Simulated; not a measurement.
# CaO: Seebeck coefficient, conductivity and power factor with electrons

Lime (CaO) (space group Fm3̄m, No. 225), a = 4.813 Å, at 300 K. Bands from Quantum ESPRESSO (PBE, 24 × 24 × 24 k-points) were interpolated to a fine mesh. The Boltzmann equation is solved for rigid bands with a constant relaxation time τ.

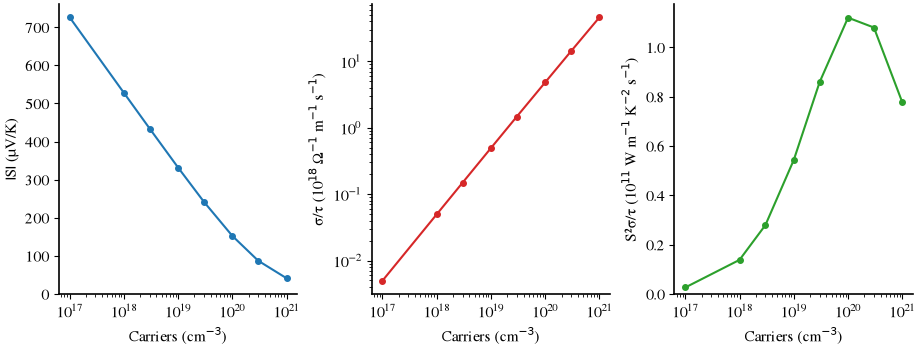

|S| falls with doping while the conductivity rises, so their combination S²σ has a best doping. Of the dopings shown, 10²⁰ cm⁻³ gives the largest S²σ/τ, 1.12 × 10¹¹ W m⁻¹ K⁻² s⁻¹, with |S| = 152 µV/K. To turn this into a power factor one needs τ, which these bands don't give: with τ = 10 fs it would be 11 µW cm⁻¹ K⁻². Dopants may not dissolve in such amounts.

Unless a measurement is named, the values are calculated.

Wall times in the study that this comes from, which may hold more runs than are used here (Quantum ESPRESSO's pw.x, PBE, CaO, 2 atoms, cutoff 84 Ry), all on 4 MPI ranks of Arm Neoverse V1, shared host:

| run | k-mesh | dense mesh | wall time |
| --- | --- | --- | --- |
| SCF | 6×6×6 | – | 3.2 s |
| SCF | 8×8×8 | – | 6.5 s |
| states at fixed density | 24×24×24 | 24×24×24 | 45 s |
| bands at fixed density | – | – | 19 s |

Each time is that of one step. Some steps read the files of earlier runs, which need not all be listed here.

[This study's Quantum ESPRESSO runs used version 7.5.]
